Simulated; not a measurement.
# Zone-centre vibrations of RbBH₄

RbBH₄, cubic, space group F4̄3m (No. 216); a = 6.843 Å. The modes were computed with PBEsol by linear response. Each line is drawn with a width of 8 cm⁻¹, chosen for the plot; the lines are those of transverse modes, and the longitudinal ones of polar modes lie higher.

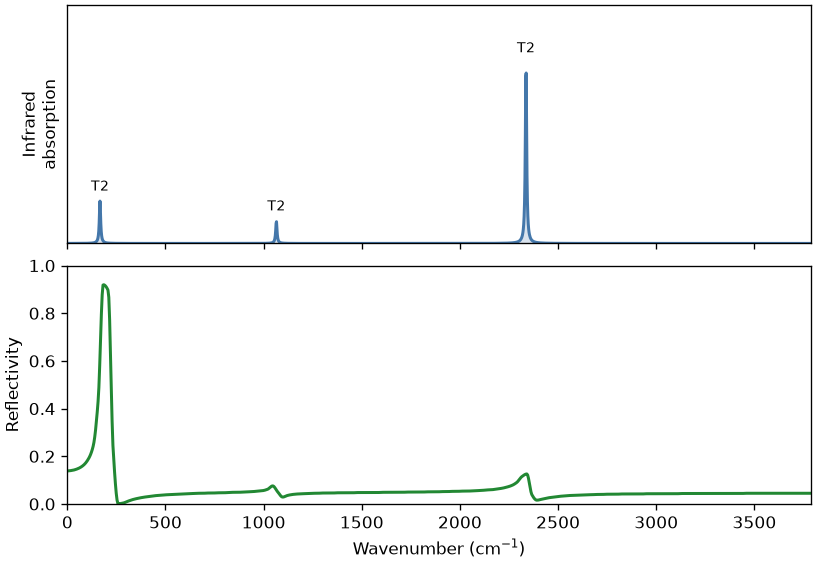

The primitive cell has six atoms, so there are 15 optical modes at the zone centre; they fall on six frequencies. In the infrared spectrum the T2 mode at 2336.5 cm⁻¹ stands out. The vibrations raise the dielectric constant from 2.41 (electrons alone) to 4.79. More than 80 % of the light is reflected from about 175 to 210 cm⁻¹: the reststrahlen band. The reflectivity treats each mode as an oscillator whose damping is assumed to be 2 % of its frequency.

The run says nothing on whether this crystal structure is the stable one.

Measured cost: 23 s on 4 threads of Arm Neoverse V2, shared host (DFPT phonons, PBEsol, RbBH4, 6 atoms, k-mesh 6×6×6, cutoff 925.2 eV).
